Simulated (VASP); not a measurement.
# Counting the atoms in a cell of PrBi

PrBi in the cubic space group Fm3̄m, a = 6.519 Å. The picture shows the structure after relaxing cell and atoms with PBE in VASP.

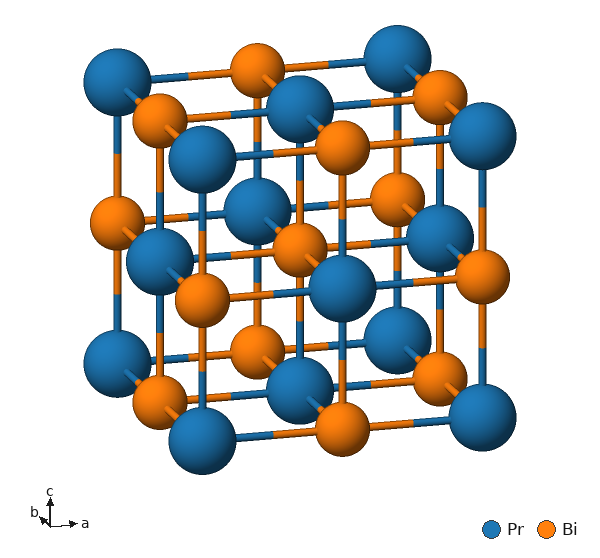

An atom on a face belongs half to this cell, one on an edge a quarter and one at a corner an eighth, since the neighbouring cells share it. That gives:

```
element        place  drawn  share of each  atoms
     Pr  at a corner      8            1/8      1
     Pr    on a face      6            1/2      3
     Bi   on an edge     12            1/4      3
     Bi       inside      1              1      1
```

So the cell holds 4 Pr and 4 Bi, which is four formula units of PrBi.

Its volume is 277.10 Å³ and the atoms in it weigh 1399.55 u, so the density is 1399.55 × 1.6605 / 277.10 = 8.39 g/cm³.

Run time: 13 min on 2 MPI ranks of AMD EPYC 9R14 (Zen 4), shared host (VASP, cell relaxation, PBE, spin-polarised, PrBi, 2 atoms, k-mesh 12×12×12, cutoff 450 eV).
